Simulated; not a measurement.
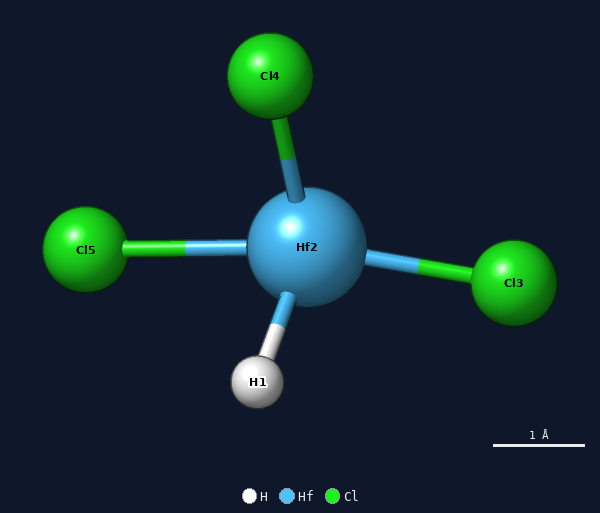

*The starting structure (ball-and-stick view, seen at a tilt; atoms are numbered from 1 in the order of the input). Sticks mark near contacts.*

Bond lengths as drawn: Cl–Hf 2.32 to 2.64 Å and H–Hf 1.82 Å.

# HfHCl3: geometry relaxation

- system: HfHCl3
- method: RKS PBE0-D4/def2-TZVP

Figures and captions count atoms from 1; the log counts them from 0 in places.

### Log
```
Functional definition: PBE0
  name "PBE0"
  cite "Adamo & Barone, J. Chem. Phys. 110, 6158 (1999) doi:10.1063/1.478522"
  cite "Perdew, Burke & Ernzerhof, Phys. Rev. Lett. 77, 3865 (1996) doi:10.1103/PhysRevLett.77.3865"
  parent pbe
  parameter a = 0.25
  parameter kappa = 0.804
  parameter beta = 0.06672455060314922
  exchange = (1 - a)*pbe_x(kappa = kappa, mu = beta*pi^2/3) + a*exact_x
  correlation = pbe_c(beta = beta)
1241 factors; their error is unknown
mean field evaluation 1: about -38881.9436 eV, gradient 2.9e1 eV
mean field evaluation 2: about -38869.7365 eV, gradient 7.7e1 eV
mean field evaluation 4: about -38884.3882 eV, gradient 3.3e0 eV
mean field evaluation 8: about -38884.4187 eV, gradient 5.8e-2 eV
mean field evaluation 16: about -38884.5371 eV, gradient 1.2e-4 eV
mean field -38884.53714701 eV, -1428.9803832667 hartree, gradient 4.0e-5 eV, S^2 0.000000; 0 other end points of the search recorded, 0 dependent functions left out
the calculation of the forces begins
reference -38884.53717871 eV, -1428.9803844316 hartree; 32, 32 occupied and 125, 125 virtual orbitals, 1241 factors
relax step   1: F+E_penalty+E_count = -38884.66555860 eV  Δ(F+E_penalty+E_count) = +0.000e0 eV  max|allowed force component| = 2.424e0 eV/Å  Δτ_max = 0.0000 Å  (28 SCF iters, accepted)
these checks for a lower state are left out or cut short: starts, cluster_reference, orbital_swaps, neighbouring_geometries, increment
1241 factors; their error is unknown
mean field -38885.18640998 eV, -1429.0042432409 hartree, gradient 2.0e-5 eV, S^2 0.000000; 0 other end points of the search recorded, 0 dependent functions left out
the calculation of the forces begins
reference -38885.18644157 eV, -1429.0042444017 hartree; 32, 32 occupied and 125, 125 virtual orbitals, 1241 factors
relax step   2: F+E_penalty+E_count = -38885.31986608 eV  Δ(F+E_penalty+E_count) = -6.543e-1 eV  max|allowed force component| = 5.978e-1 eV/Å  Δτ_max = 0.1946 Å  (34 SCF iters, accepted)
these checks for a lower state are left out or cut short: starts, cluster_reference, orbital_swaps, neighbouring_geometries, increment
1241 factors; their error is unknown
mean field evaluation 32: about -38885.4799 eV, gradient 1.8e-4 eV
mean field -38885.47992960 eV, -1429.0150298878 hartree, gradient 1.9e-5 eV, S^2 0.000000; 0 other end points of the search recorded, 0 dependent functions left out
the calculation of the forces begins
reference -38885.47996155 eV, -1429.0150310619 hartree; 32, 32 occupied and 125, 125 virtual orbitals, 1241 factors
relax step   3: F+E_penalty+E_count = -38885.61139405 eV  Δ(F+E_penalty+E_count) = -2.915e-1 eV  max|allowed force component| = 5.064e-1 eV/Å  Δτ_max = 0.1978 Å  (34 SCF iters, accepted)
these checks for a lower state are left out or cut short: starts, cluster_reference, orbital_swaps, neighbouring_geometries, increment
1241 factors; their error is unknown
mean field -38885.68666077 eV, -1429.0226271182 hartree, gradient 1.9e-5 eV, S^2 0.000000; 0 other end points of the search recorded, 0 dependent functions left out
the calculation of the forces begins
reference -38885.68669283 eV, -1429.0226282964 hartree; 32, 32 occupied and 125, 125 virtual orbitals, 1241 factors
relax step   4: F+E_penalty+E_count = -38885.81794482 eV  Δ(F+E_penalty+E_count) = -2.066e-1 eV  max|allowed force component| = 3.013e-1 eV/Å  Δτ_max = 0.2000 Å  (32 SCF iters, accepted)
these checks for a lower state are left out or cut short: starts, cluster_reference, orbital_swaps, neighbouring_geometries, increment
1241 factors; their error is unknown
mean field -38885.77519976 eV, -1429.0258808661 hartree, gradient 1.4e-5 eV, S^2 0.000000; 0 other end points of the search recorded, 0 dependent functions left out
the calculation of the forces begins
reference -38885.77523193 eV, -1429.0258820482 hartree; 32, 32 occupied and 125, 125 virtual orbitals, 1241 factors
relax step   5: F+E_penalty+E_count = -38885.90750971 eV  Δ(F+E_penalty+E_count) = -8.956e-2 eV  max|allowed force component| = 5.694e-2 eV/Å  Δτ_max = 0.2000 Å  (33 SCF iters, accepted)
these checks for a lower state are left out or cut short: starts, cluster_reference, orbital_swaps, neighbouring_geometries, increment
1241 factors; their error is unknown
mean field -38885.77787304 eV, -1429.0259791073 hartree, gradient 1.4e-5 eV, S^2 0.000000; 0 other end points of the search recorded, 0 dependent functions left out
the calculation of the forces begins
reference -38885.77790523 eV, -1429.0259802901 hartree; 32, 32 occupied and 125, 125 virtual orbitals, 1241 factors
relax step   6: F+E_penalty+E_count = -38885.91055806 eV  Δ(F+E_penalty+E_count) = -3.048e-3 eV  max|allowed force component| = 3.899e-3 eV/Å  Δτ_max = 0.0400 Å  (29 SCF iters, accepted)
1241 factors; their error is unknown
mean field evaluation 64: about -38885.6567 eV, gradient 1.3e-1 eV
```

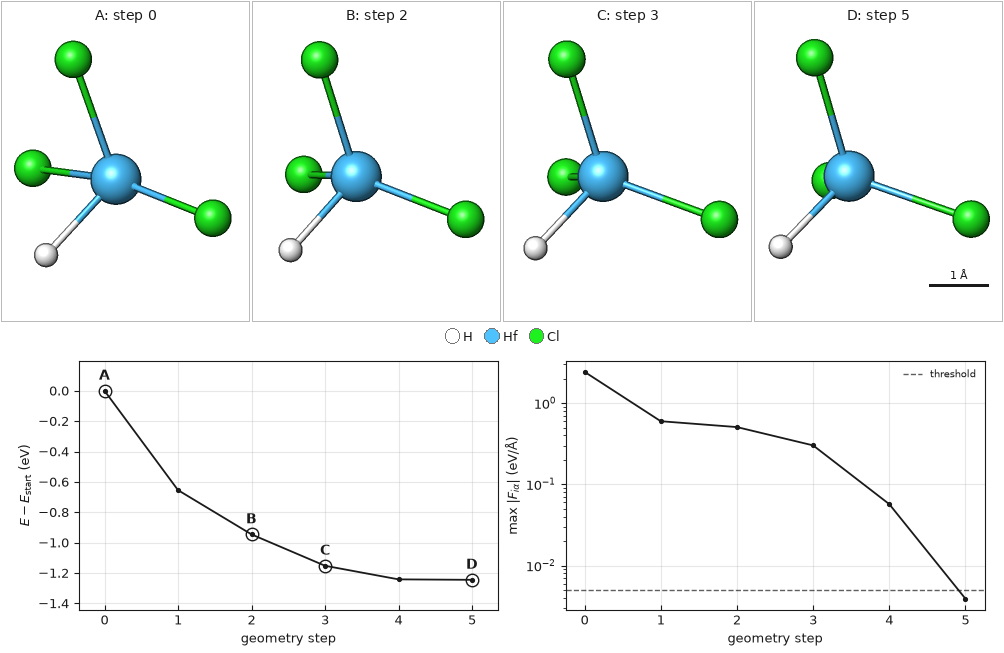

*Frames of the relaxation (ball-and-stick view, seen at a tilt) above the curves, on which the letters mark them (the first geometry is step 0 here and step 1 in the log).*

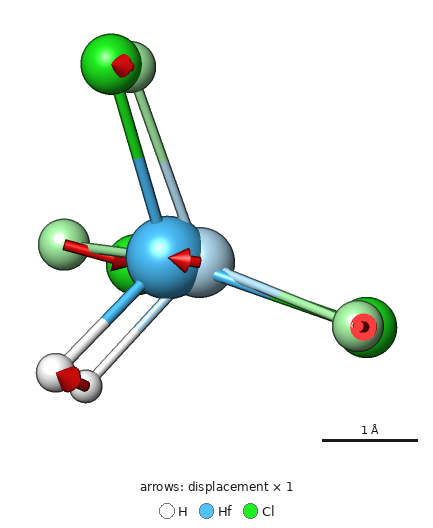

*Start (faint) and end (solid) with the displacements as red arrows, at true length (ball-and-stick view, seen at a tilt). The two geometries are laid on each other by the best rigid fit.*

The atom that moves furthest after the best rigid fit is Cl5 (0.79 Å). Largest moves by element: Cl 0.79 Å, H 0.50 Å, Hf 0.36 Å. Among the contacts that change: Hf2–Cl5 2.644 → 2.319 Å, Hf2–Cl3 2.332 → 2.319 Å, Hf2–Cl4 2.324 → 2.318 Å. Among the angles that change: Cl3–Hf2–Cl5 160.3° → 113.5°, H1–Hf2–Cl5 84.0° → 105.3°, Cl4–Hf2–Cl5 93.1° → 113.2°. The energy falls by 1.245 eV in 5 geometry steps. Largest force component: 2.4 eV/Å at the start, 0.0039 eV/Å at the end. (Atoms are counted from 1 in the order of the input.)

```
mean field -38885.77787304 eV, -1429.0259791073 hartree, gradient 1.4e-5 eV, S^2 0.000000; 1 other end points of the search recorded, 0 dependent functions left out
the calculation of the forces begins
reference -38885.77790523 eV, -1429.0259802901 hartree; 32, 32 occupied and 125, 125 virtual orbitals, 1241 factors
Total energy: -38885.91059025 eV, -1429.0308563747 hartree
Atom 0 at     1.179831     1.413696    -2.529161 Å, force     0.002082     0.001782    -0.003899 eV/Å
Atom 1 at     0.677653     1.418329    -0.775083 Å, force     0.000254     0.001399     0.003407 eV/Å
Atom 2 at    -1.560249     2.025200    -0.780824 Å, force    -0.001281    -0.003166     0.000481 eV/Å
Atom 3 at     2.046020     2.982761     0.252267 Å, force     0.002327     0.002197    -0.000747 eV/Å
Atom 4 at     1.045045    -0.746066    -0.029189 Å, force    -0.003382    -0.002212     0.000759 eV/Å
Dipole moment:    -0.010897    -0.000406     0.035593 e Å
```

### Trajectory as extended XYZ (Å, eV, eV/Å), 6 frames, from step=1 to step=6
```
5
Properties=species:S:1:pos:R:3:forces:R:3 step=1 energy=-38884.66556
H     0.8465    1.0747   -2.3697   -0.0467   0.4451   0.2217
Hf    0.3548    1.3531   -0.6360    2.4237  -1.6684   0.2751
Cl   -1.5105    2.6747   -1.0993   -0.1125  -0.3594   0.1600
Cl    1.8651    2.7791    0.4075   -0.4172  -0.1031  -0.4131
Cl    1.8324   -0.7877   -0.1644   -1.8474   1.6859  -0.2437
5
Properties=species:S:1:pos:R:3:forces:R:3 step=2 energy=-38885.31987
H     0.8580    1.1518   -2.3739    0.2919   0.2133  -0.3003
Hf    0.4764    1.2819   -0.6395    0.1309   0.1178   0.0096
Cl   -1.4676    2.5594   -1.0597   -0.0420  -0.5354   0.2486
Cl    1.8621    2.7997    0.3688    0.2170   0.2847  -0.0485
Cl    1.6594   -0.6989   -0.1577   -0.5978  -0.0804   0.0906
5
Properties=species:S:1:pos:R:3:forces:R:3 step=3 energy=-38885.61139
H     0.9757    1.2465   -2.4161    0.1433   0.1456   0.0326
Hf    0.5406    1.3188   -0.6604    0.0485   0.3759  -0.3031
Cl   -1.5311    2.4063   -0.9809    0.1599  -0.5064   0.2330
Cl    1.9298    2.8769    0.3158    0.0638   0.0572  -0.0688
Cl    1.4733   -0.7546   -0.1204   -0.4155  -0.0723   0.1063
5
Properties=species:S:1:pos:R:3:forces:R:3 step=4 energy=-38885.81795
H     1.0810    1.3343   -2.4715    0.0586   0.0719   0.0609
Hf    0.6034    1.3659   -0.7152    0.0286   0.1748  -0.2056
Cl   -1.5644    2.2362   -0.8864    0.1440  -0.3013   0.1304
Cl    1.9876    2.9246    0.2792    0.0365   0.0379  -0.0291
Cl    1.2807   -0.7670   -0.0680   -0.2677   0.0167   0.0433
5
Properties=species:S:1:pos:R:3:forces:R:3 step=5 energy=-38885.90751
H     1.1631    1.3999   -2.5171    0.0119   0.0170   0.0138
Hf    0.6664    1.4115   -0.7620   -0.0075   0.0144  -0.0569
Cl   -1.5634    2.0593   -0.8002    0.0296  -0.0531   0.0264
Cl    2.0388    2.9759    0.2554    0.0157   0.0163   0.0032
Cl    1.0835   -0.7528   -0.0380   -0.0498   0.0054   0.0135
5
Properties=species:S:1:pos:R:3:forces:R:3 step=6 energy=-38885.91056
H     1.1798    1.4137   -2.5292    0.0021   0.0018  -0.0039
Hf    0.6777    1.4183   -0.7751    0.0003   0.0014   0.0034
Cl   -1.5602    2.0252   -0.7808   -0.0013  -0.0032   0.0005
Cl    2.0460    2.9828    0.2523    0.0023   0.0022  -0.0007
Cl    1.0450   -0.7461   -0.0292   -0.0034  -0.0022   0.0008
```

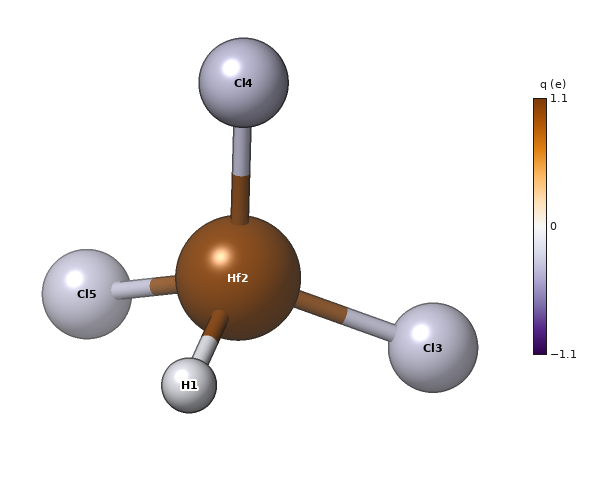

*Mulliken charges, as the colour of each atom (ball-and-stick view, seen at a tilt; atoms are numbered from 1 in the order of the input).*

By element: H −0.10, Hf +1.05 and Cl −0.32 e.

The run was set up as follows.

### The input
```yaml
crystal:
  periodic: [false, false, false]
  atoms:
    - {symbol: H, position_ang: [0.846471, 1.074661, -2.369702]}
    - {symbol: Hf, position_ang: [0.354841, 1.353136, -0.636040]}
    - {symbol: Cl, position_ang: [-1.510461, 2.674703, -1.099262]}
    - {symbol: Cl, position_ang: [1.865059, 2.779097, 0.407454]}
    - {symbol: Cl, position_ang: [1.832390, -0.787676, -0.164439]}
basis:
  gaussian: {orbitals: def2-TZVP}
hamiltonian: {xc: pbe0, dispersion: d4}
relax: {f_tol: 0.005, max_steps: 200}
```

Run as:
```bash
dft run in.yaml --threads 4 --pin off --events-out ev --progress --plain --max-ram 63488MiB --backend cuda --devices 0, --max-vram 37GiB
```

### Results in brief

```tsv
quantity	value
outcome	converged
total energy	−38885.9106 eV
mean-field energy	−38885.7779 eV
dispersion energy	−0.1327 eV
SCF solution under orbital rotations	stable
largest force (length of the vector) at the end	0.005 eV/Å
dipole moment	0.18 D
hardware	4 CPU threads and a GPU, shared host
wall time	4.8 s (CPU time 8.2 s)
peak memory	0.95 GiB
```

Hardware used: one NVIDIA H100 GPU, with 4 threads of AMD EPYC 7R13. The machine and GPU were shared, and the program was a development build.
